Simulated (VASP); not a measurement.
# MgO: density of states

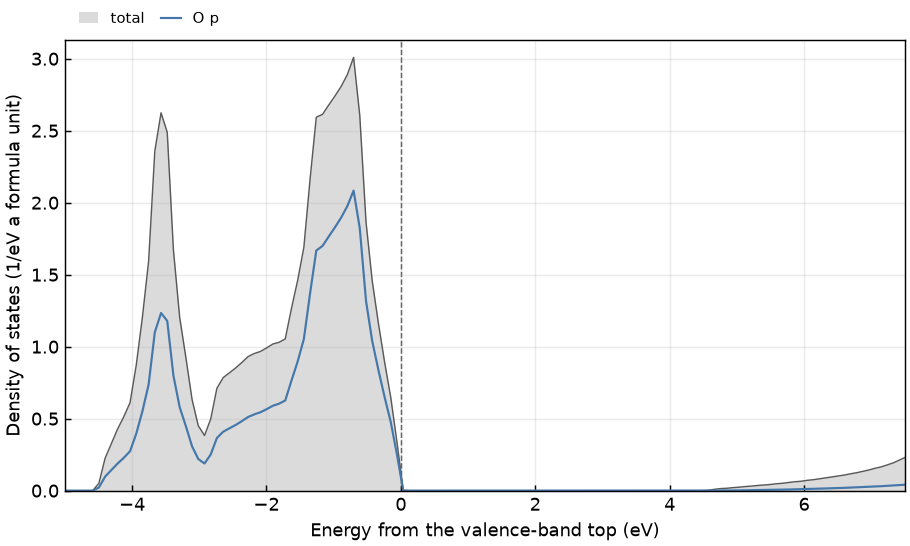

MgO, cubic, space group Fm3̄m (No. 225), a = 4.246 Å. A PBE calculation by VASP (a plane-wave cutoff of 520 eV and 19 × 19 × 19 k-points). The cell was relaxed with PBE. Zero is the top of the valence band.

On the mesh of the run the filled and the empty states are 4.50 eV apart. The filled states reach without a break from zero down to about −4.5 eV and hold 6 electrons a formula unit; taken together they are mostly O p (about 60 %). The run's other 2 electrons a formula unit lie deeper. PBE as a rule gives too small a gap, so the measured one is probably larger. Just above the gap the states are so sparse that the curve seems empty up to about 4.9 eV. Shares are parts of the total, and like the curves by orbital they count only what lies inside spheres round the atoms.

Measured cost: 20 s on 2 MPI ranks of AMD EPYC 9R45 (Zen 5), shared host (VASP, SCF and DOS, PBE, MgO, 2 atoms, k-mesh 19×19×19, cutoff 520 eV).
